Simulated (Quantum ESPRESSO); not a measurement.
# BP: infrared lines

BP (space group F4̄3m, No. 216); a = 4.487 Å. Zone-centre modes computed with LDA in Quantum ESPRESSO, at the computed lattice constants. Each line is drawn with a width of 6 cm⁻¹, chosen for the plot; the lines are those of transverse modes, and the longitudinal ones of polar modes lie higher.

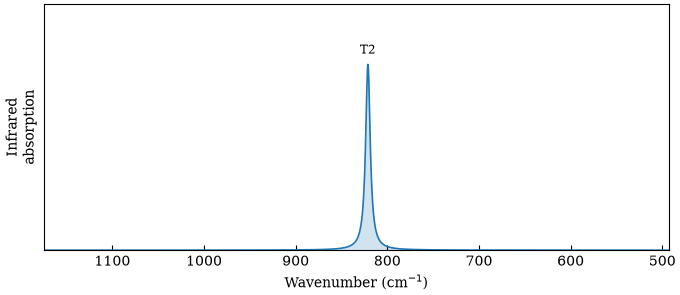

With two atoms in the primitive cell there are 3 optical modes. The two transverse ones lie at 821.2 cm⁻¹; the longitudinal one is lifted by its electric field.

Wall times in the study that this comes from, which may hold more runs than are used here (LDA, BP, 2 atoms, k-mesh 12×12×12, cutoff 84 Ry), on shared hosts:

| program | run | hardware | wall time |
| --- | --- | --- | --- |
| Quantum ESPRESSO's pw.x | SCF | 4 MPI ranks of Arm Neoverse V1 | 5.5 s |
| Quantum ESPRESSO's ph.x | phonons by linear response | 4 MPI ranks of Arm Neoverse V1 | 66 s |
| Quantum ESPRESSO's dynmat.x | zone-centre modes, IR and Raman | 1 thread of Arm Neoverse V1 | 0.45 s |

Each time is that of one step. Some steps read the files of earlier runs, which need not all be listed here.

[This study's Quantum ESPRESSO runs used version 7.5.]
